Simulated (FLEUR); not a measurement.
# CeS: parallel and opposed starts, part 3 of 3

Wanted: the moments of CeS and the energy of each order that was tried.

FLEUR MaX-R8.1; PBE with U = 6 eV on Ce f; all-electron FLAPW, Dirac cores, scalar-relativistic bands.

So far, largest spin moment in the muffin-tin sphere (μB): step 2 (start 1: ferro +) 1.01; step 3 (run 2 (antiferro q=(0,0,1/2) +-)) 1.03; step 4 (start 3: antiferro q=(0,1/2,1/2) +-) 1.02.

### 5. Another try

Level of this step: pbe96 with U = 6 eV on Ce f; all-electron FLAPW, Dirac cores, scalar-relativistic bands (FLEUR).

A slip in the input shows what the program catches and what it lets pass.

Input file inp.xml:

```
<?xml version="1.0" encoding="UTF-8" standalone="no"?>
<fleurInput fleurInputVersion="0.39">
   <comment>
      CeS
   </comment>
   <calculationSetup>
      <cutoffs Kmax="3.6" Gmax="10.8" GmaxXC="10.8" numbands="0"/>
      <scfLoop itmax="50" minDistance="0.0001" maxIterBroyd="15" imix="Anderson" alpha="0.05" precondParam="0.0" spinf="2.0" sdNocoIR="T"/>
      <coreElectrons ctail="T" frcor="F" kcrel="0" coretail_lmax="0"/>
      <xcFunctional name="pbe96" relativisticCorrections="F"/>
      <magnetism jspins="2"/>
      <soc l_soc="F" theta="0.0" phi="0.0" spav="F"/>
      <expertModes spex="0" secvar="F"/>
      <geometryOptimization l_f="F" forcealpha="1.0" forcemix="BFGS" epsdisp="0.00001" epsforce="0.00001"/>
      <ldaU l_linMix="F" mixParam="0.05" spinf="1.0"/>
   </calculationSetup>
   <cell>
      <bzIntegration valenceElectrons="18.0" mode="hist" fermiSmearingEnergy="0.00183747">
         <kPointListSelection listName="default-1"/>
         <xi:include xmlns:xi="http://www.w3.org/2001/XInclude" href="kpts.xml"> </xi:include>
      </bzIntegration>
      <xi:include xmlns:xi="http://www.w3.org/2001/XInclude" href="sym.xml"> </xi:include>
      <bulkLattice scale="1.0">
         <bravaisMatrix>
            <row-1>    0.0000000000000000     5.4594187739693991     5.4594187739693991</row-1>
            <row-2>    5.4594187739693991     0.0000000000000000     5.4594187739693991</row-2>
            <row-3>    5.4594187739693991     5.4594187739693991     0.0000000000000000</row-3>
         </bravaisMatrix>
      </bulkLattice>
   </cell>
   <atomSpecies>
      <species name="Cerium (Ce1.000" element="Ce" atomicNumber="58">
         <mtSphere radius="2.8" gridPoints="925" logIncrement="0.014"/>
         <atomicCutoffs lmax="10" lnonsphr="8"/>
         <electronConfig flipSpins="F">
            <coreConfig>(1s1/2) (2s1/2) (2p1/2) (2p3/2) (3s1/2) (3p1/2) (3p3/2) (4s1/2) (3d3/2) (3d5/2) (4p1/2) (4p3/2) (4d3/2) (4d5/2)</coreConfig>
            <valenceConfig>(5s1/2) (5p1/2) (5p3/2) (6s1/2) (5d3/2) (5d5/2) (4f5/2) (4f7/2)</valenceConfig>
            <stateOccupation state="(5d3/2)" spinUp="0.2" spinDown="0.2"/>
            <stateOccupation state="(5d5/2)" spinUp="0.3" spinDown="0.3"/>
            <stateOccupation state="(4f5/2)" spinUp="0.4285714285714" spinDown="0.0"/>
            <stateOccupation state="(4f7/2)" spinUp="0.5714285714286" spinDown="0.0"/>
         </electronConfig>
         <energyParameters s="6" p="6" d="5" f="4"/>
         <ldaU l="3" U="6.0" J="0.0" l_amf="F"/>
         <lo type="SCLO" l="0" n="5" eDeriv="0"/>
         <lo type="SCLO" l="1" n="5" eDeriv="0"/>
      </species>
      <species name="Sulfur (S)" element="S" atomicNumber="16">
         <mtSphere radius="2.1" gridPoints="695" logIncrement="0.017"/>
         <atomicCutoffs lmax="8" lnonsphr="6"/>
         <electronConfig flipSpins="F">
            <coreConfig>(1s1/2) (2s1/2) (2p1/2) (2p3/2)</coreConfig>
            <valenceConfig>(3s1/2) (3p1/2) (3p3/2)</valenceConfig>
            <stateOccupation state="(3p1/2)" spinUp="0.666667" spinDown="0.666667"/>
            <stateOccupation state="(3p3/2)" spinUp="1.333333" spinDown="1.333333"/>
         </electronConfig>
         <energyParameters s="3" p="3" d="3" f="4"/>
      </species>
   </atomSpecies>
   <atomGroups>
      <atomGroup species="Cerium (Ce1.000">
         <relPos label="                   1">.0000000000 .0000000000 .0000000000</relPos>
         <force calculate="T" relaxXYZ="TTT"/>
      </atomGroup>
      <atomGroup species="Sulfur (S)">
         <relPos label="                   2">1.000/2.000 1.000/2.000 1.000/2.000</relPos>
         <force calculate="T" relaxXYZ="TTT"/>
      </atomGroup>
   </atomGroups>
   <output dos="F" band="F" slice="F">
      <bandDOS minEnergy="-.5*Htr" maxEnergy="0.5*Htr" sigma="0.015" storeEVData="T"/>
      <plotting iplot="0" polar="F">
         <plot TwoD="T" vec1="  1.0  0.0  0.0" vec2="  0.0  1.0  0.0" vec3="  0.0  0.0  1.0" zero="  0.0  0.0  0.0" file="plot"/>
      </plotting>
      <moessbauerParams electricFieldGradient="F" isomerShift="F" coreHyperfine="F" valenceHyperfine="F"/>
   </output>
</fleurInput>
```

Input file crystal.txt:

```
CeS
&input film=F cartesian=F /
0.00000000000  2.88900000000  2.88900000000
2.88900000000  0.00000000000  2.88900000000
2.88900000000  2.88900000000  0.00000000000
1.8897261246
1.0 1.0 1.0

2
58 0.00000000000  0.00000000000  0.00000000000 : 1.000
16 0.50000000000  0.50000000000  0.50000000000

&kpt div1=6 div2=6 div3=6 gamma=T /
```

The run is started by

```bash
> OMP_NUM_THREADS=1 inpgen -f crystal.txt > inpgen.log  # inp.xml is then edited as shown
> OMP_NUM_THREADS=1 mpirun -n 4 fleur_MPI > fleur.log
```

Log:

```text
Welcome to FLEUR        (www.flapw.de)
      MaX-Release 8.1          (www.max-centre.eu)
inp.xml:10: Schemas validity error : Element 'xcFunctional', attribute 'name': [facet 'enumeration'] The value 'pbe96' is not an element of the set {'x-a', 'mjw', 'pz', 'bh', 'wign', 'hl', 'vwn', 'xal', 'l91', 'pw91', 'pbe', 'rpbe', 'Rpbe', 'wc', 'PBEs', 'pbe0', 'hse', 'vhse', 'lhse', 'hf', 'LibXC'}.
**************FLEUR-Error*****************
Error message: XML document cannot be validated against Schema.
Error occurred in subroutine: xml%ValidateDoc
Hint: If there are no details listed above this message use 'xmllint --xinclude --schema FleurInputSchema.xsd inp.xml'.
Error from PE:0/4
*****************************************

Memory (rank 0): 0.026 GB (peak 0.025 GB)
```

Run time: 2.5 s. Hardware: 4 MPI ranks of Arm Neoverse V2, shared host; peak memory 0.22 GiB.

The program refused the input before any cycle.

The program's message: “XML document cannot be validated against Schema.”

The fault in the input: an unknown functional.

The functional must be one that the program lists.

### 6. Ranking

Free energies are divided by the number of seeded atoms, so that cells of unlike size compare. Wavevectors q in the names are fractions of the primitive cell's reciprocal vectors.

Orders:

```csv
start,final state,typed order kept,energy over the lowest (meV a seeded atom),largest sphere moment (μB),net moment (μB a primitive cell),mesh matched,CPU time (s)
ferro +,ferromagnetic,yes,2.856,1.01,1.032,yes,31.27
"antiferro q=(0,0,1/2) +-",antiferromagnetic,yes,0,1.034,0,yes,206.2
"antiferro q=(0,1/2,1/2) +-",antiferromagnetic,yes,0.6965,1.024,0,yes,166.8
```

### 7. Spin–orbit coupling, moments along [001]

Spin–orbit coupling ties the spins to the lattice and lets orbital moments form.

A new self-consistent run of the start antiferro q=(0,0,1/2) +-, with the moments along z. Here n_mmp_mat seeds f states of whole m by Hund's three rules. The k list default-1 (kpts.xml, not shown) is a Γ-centred 6×6×3 mesh.

Input file inp.xml:

```
<?xml version="1.0" encoding="UTF-8" standalone="no"?>
<fleurInput fleurInputVersion="0.39">
   <comment>
      CeS
   </comment>
   <calculationSetup>
      <cutoffs Kmax="3.6" Gmax="10.8" GmaxXC="10.8" numbands="116"/>
      <scfLoop itmax="130" minDistance="0.0001" maxIterBroyd="15" imix="Anderson" alpha="0.05" precondParam="0.0" spinf="2.0" sdNocoIR="T"/>
      <coreElectrons ctail="T" frcor="F" kcrel="0" coretail_lmax="0"/>
      <xcFunctional name="pbe" relativisticCorrections="F"/>
      <magnetism jspins="2"/>
      <soc l_soc="T" theta="0.0" phi="0.0" spav="F"/>
      <expertModes spex="0" secvar="F"/>
      <geometryOptimization l_f="F" forcealpha="1.0" forcemix="BFGS" epsdisp="0.00001" epsforce="0.00001"/>
      <ldaU l_linMix="F" mixParam="0.05" spinf="1.0"/>
   </calculationSetup>
   <cell>
      <bzIntegration valenceElectrons="36.0" mode="hist" fermiSmearingEnergy="0.00183747">
         <kPointListSelection listName="default-1"/>
         <xi:include xmlns:xi="http://www.w3.org/2001/XInclude" href="kpts.xml"> </xi:include>
      </bzIntegration>
      <xi:include xmlns:xi="http://www.w3.org/2001/XInclude" href="sym.xml"> </xi:include>
      <bulkLattice scale="1.0">
         <bravaisMatrix>
            <row-1>    0.0000000000000000     5.4594187739693991     5.4594187739693991</row-1>
            <row-2>    5.4594187739693991     0.0000000000000000     5.4594187739693991</row-2>
            <row-3>   10.9188375479387982    10.9188375479387982     0.0000000000000000</row-3>
         </bravaisMatrix>
      </bulkLattice>
   </cell>
   <atomSpecies>
      <species name="Cerium (Ce1.000" element="Ce" atomicNumber="58">
         <mtSphere radius="2.8" gridPoints="925" logIncrement="0.014"/>
         <atomicCutoffs lmax="10" lnonsphr="8"/>
         <electronConfig flipSpins="F">
            <coreConfig>(1s1/2) (2s1/2) (2p1/2) (2p3/2) (3s1/2) (3p1/2) (3p3/2) (4s1/2) (3d3/2) (3d5/2) (4p1/2) (4p3/2) (4d3/2) (4d5/2)</coreConfig>
            <valenceConfig>(5s1/2) (5p1/2) (5p3/2) (6s1/2) (5d3/2) (5d5/2) (4f5/2) (4f7/2)</valenceConfig>
            <stateOccupation state="(5d3/2)" spinUp="0.2" spinDown="0.2"/>
            <stateOccupation state="(5d5/2)" spinUp="0.3" spinDown="0.3"/>
            <stateOccupation state="(4f5/2)" spinUp="0.4285714285714" spinDown="0.0"/>
            <stateOccupation state="(4f7/2)" spinUp="0.5714285714286" spinDown="0.0"/>
         </electronConfig>
         <energyParameters s="6" p="6" d="5" f="4"/>
         <ldaU l="3" U="6.0" J="0.0" l_amf="F"/>
         <lo type="SCLO" l="0" n="5" eDeriv="0"/>
         <lo type="SCLO" l="1" n="5" eDeriv="0"/>
      </species>
      <species name="Cerium (Ce-1.000" element="Ce" atomicNumber="58">
         <mtSphere radius="2.8" gridPoints="925" logIncrement="0.014"/>
         <atomicCutoffs lmax="10" lnonsphr="8"/>
         <electronConfig flipSpins="F">
            <coreConfig>(1s1/2) (2s1/2) (2p1/2) (2p3/2) (3s1/2) (3p1/2) (3p3/2) (4s1/2) (3d3/2) (3d5/2) (4p1/2) (4p3/2) (4d3/2) (4d5/2)</coreConfig>
            <valenceConfig>(5s1/2) (5p1/2) (5p3/2) (6s1/2) (5d3/2) (5d5/2) (4f5/2) (4f7/2)</valenceConfig>
            <stateOccupation state="(5d3/2)" spinUp="0.2" spinDown="0.2"/>
            <stateOccupation state="(5d5/2)" spinUp="0.3" spinDown="0.3"/>
            <stateOccupation state="(4f5/2)" spinUp="0.0" spinDown="0.4285714285714"/>
            <stateOccupation state="(4f7/2)" spinUp="0.0" spinDown="0.5714285714286"/>
         </electronConfig>
         <energyParameters s="6" p="6" d="5" f="4"/>
         <ldaU l="3" U="6.0" J="0.0" l_amf="F"/>
         <lo type="SCLO" l="0" n="5" eDeriv="0"/>
         <lo type="SCLO" l="1" n="5" eDeriv="0"/>
      </species>
      <species name="Sulfur (S)" element="S" atomicNumber="16">
         <mtSphere radius="2.1" gridPoints="695" logIncrement="0.017"/>
         <atomicCutoffs lmax="8" lnonsphr="6"/>
         <electronConfig flipSpins="F">
            <coreConfig>(1s1/2) (2s1/2) (2p1/2) (2p3/2)</coreConfig>
            <valenceConfig>(3s1/2) (3p1/2) (3p3/2)</valenceConfig>
            <stateOccupation state="(3p1/2)" spinUp="0.666667" spinDown="0.666667"/>
            <stateOccupation state="(3p3/2)" spinUp="1.333333" spinDown="1.333333"/>
         </electronConfig>
         <energyParameters s="3" p="3" d="3" f="4"/>
      </species>
   </atomSpecies>
   <atomGroups>
      <atomGroup species="Cerium (Ce1.000">
         <relPos label="                   1">.0000000000 .0000000000 .0000000000</relPos>
         <force calculate="T" relaxXYZ="TTT"/>
      </atomGroup>
      <atomGroup species="Cerium (Ce-1.000">
         <relPos label="                   2">.0000000000 .0000000000 1.000/2.000</relPos>
         <force calculate="T" relaxXYZ="TTT"/>
      </atomGroup>
      <atomGroup species="Sulfur (S)">
         <relPos label="                   3">1.000/2.000 1.000/2.000 1.000/4.000</relPos>
         <relPos label="                   4">1.000/2.000 1.000/2.000 -1.000/4.000</relPos>
         <force calculate="T" relaxXYZ="TTT"/>
      </atomGroup>
   </atomGroups>
   <output dos="F" band="F" slice="F">
      <bandDOS minEnergy="-.5*Htr" maxEnergy="0.5*Htr" sigma="0.015" storeEVData="T"/>
      <plotting iplot="0" polar="F">
         <plot TwoD="T" vec1="  1.0  0.0  0.0" vec2="  0.0  1.0  0.0" vec3="  0.0  0.0  1.0" zero="  0.0  0.0  0.0" file="plot"/>
      </plotting>
      <moessbauerParams electricFieldGradient="F" isomerShift="F" coreHyperfine="F" valenceHyperfine="F"/>
   </output>
</fleurInput>
```

Input file crystal.txt:

```
CeS
&input film=F cartesian=F /
0.00000000000  2.88900000000  2.88900000000
2.88900000000  0.00000000000  2.88900000000
5.77800000000  5.77800000000  0.00000000000
1.8897261246
1.0 1.0 1.0

4
58 0.00000000000  0.00000000000  0.00000000000 : 1.000
58 0.00000000000  0.00000000000  0.50000000000 : -1.000
16 0.50000000000  0.50000000000  0.25000000000
16 0.50000000000  0.50000000000  0.75000000000

&soc 0.0000000 0.0000000 /
&kpt div1=6 div2=6 div3=3 gamma=T /
```

Log:

```text
[banner, memory and clock lines left out]
Welcome to FLEUR        (www.flapw.de)
      MaX-Release 8.1          (www.max-centre.eu)

 ========== k-point set info ==========
 Selected k-point list: default-1
 k-point list type: mesh
 6 x 6 x 3
 Number of k points: 56

 [... set-up left out ...]
 Iteration:     1   Distance:      14.14423522 me/bohr^3
 Iteration:     2   Distance:      13.33833440 me/bohr^3
 Iteration:     3   Distance:       5.65278198 me/bohr^3
 Iteration:     4   Distance:       1.49959736 me/bohr^3
 Iteration:     5   Distance:       0.95858279 me/bohr^3
 Iteration:     6   Distance:       0.38931647 me/bohr^3
 Iteration:     7   Distance:       0.30010246 me/bohr^3
 Iteration:     8   Distance:       0.05962935 me/bohr^3
[... lines left out ...]
[... 110 iterations left out ...]
[... lines left out ...]
 Iteration:   125   Distance:       0.00147215 me/bohr^3
 Iteration:   126   Distance:       0.00142096 me/bohr^3
 Iteration:   127   Distance:       0.00144591 me/bohr^3
 Iteration:   128   Distance:       0.00135360 me/bohr^3
 Iteration:   129   Distance:       0.00105615 me/bohr^3
 Iteration:   130   Distance:       0.00092792 me/bohr^3

 ********************************************************************
 Run finished successfully
 Stop message:
   all done
 ********************************************************************

--- out.xml (last complete iteration) ---
<iteration numberForCurrentRun="  130" overallNumber="  130">
         [... left out ...]
         <bandgap value="-0.0000000007" units="eV"/>
         <sumValenceSingleParticleEnergies value="-3.2919469754" units="Htr"/>
         <FermiEnergy value="0.3938283838" units="Htr"/>
         [... left out ...]
         <magneticMomentsInMTSpheres units="muBohr">
            <globalMagMoment atomType="1" vec="0.00000   0.00000   1.00710"/>
            <globalMagMoment atomType="2" vec="0.00000   0.00000  -1.00711"/>
            <globalMagMoment atomType="3" vec="0.00000   0.00000   0.00000"/>
         </magneticMomentsInMTSpheres>
         <orbitalMomentsInMTSpheres units="muBohr">
            <globalMagMoment atomType="1" vec="-0.01307  -0.01307  -2.87466"/>
            <globalMagMoment atomType="2" vec="0.01307   0.01307   2.87466"/>
            <globalMagMoment atomType="3" vec="0.00000   0.00000   0.00000"/>
         </orbitalMomentsInMTSpheres>
         [... left out ...]
         <totalEnergy value="   -18529.3664192342" units="Htr">
            <sumOfEigenvalues value="   -11377.9196544674">
               <coreElectrons value="-11374.6277074920"/>
               <valenceElectrons value="-3.2919469754"/>
            </sumOfEigenvalues>
         [... left out ...]
            <freeEnergy value="-18529.3668114033"/>
            <extrapolationTo0K value="-18529.3666153188"/>
         </totalEnergy>
         [... left out ...]
         <ldaUDensityMatrixConvergence>
            <distance spin="1" distance="0.000069"/>
            <distance spin="2" distance="0.000069"/>
         </ldaUDensityMatrixConvergence>
         <densityConvergence units="me/bohr^3">
            <chargeDensity spin="1" distance="0.0005777352"/>
            <chargeDensity spin="2" distance="0.0005698948"/>
            <overallChargeDensity distance="0.0009279197"/>
            <spinDensity distance="0.0006753377"/>
         </densityConvergence>
      </iteration>
```

It took 24 min on 4 MPI ranks; peak memory 0.8 GiB.

The run stopped without converging, so none of its numbers is a property of the system.

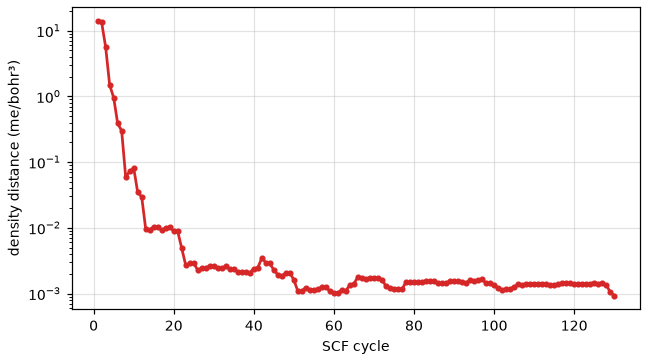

Distance of input and output densities by cycle.

After 130 cycles the density distance stands at 9.3e-4 me/bohr³, above the threshold of 0.0001.

### 8. Summary of results

```yaml
lowest_state_found: antiferromagnetic (typed antiferro q=(0,0,1/2) +-)
largest_site_spin_moment: 1.03 μB
next_finished_state: antiferromagnetic, 0.697 meV a seeded atom higher
```

What this shows: The lowest state found is antiferromagnetic, reached from the start antiferro q=(0,0,1/2) +-, with moments up to 1.03 μB. The two lowest states lie so close that the mesh, the functional or spin–orbit coupling could swap them. The self-consistent run with spin–orbit coupling gave no result. Only 3 starts were tried; other patterns of signs, canted and longer-period orders were not. Open f shells have many stationary orbital fillings, so the state need not be the lowest, and spin-only moments miss the orbital part.

[Logs and program files are shortened in this print: banners, set-up blocks, solver, clock and traceback lines can be left out without a mark of their own.]

[Logs are printed without paths, hosts, clocks, repeated set-up lines and the standing remarks that a program may print on its own settings, such as how far it seeks lower states.]

[Hosts, paths, dates, database ids (printed as entryN), source tags and the programs' standing remarks are cut or masked in the printed files.]

[Where a cell is said to come from a database of computed structures, the database is the Materials Project.]
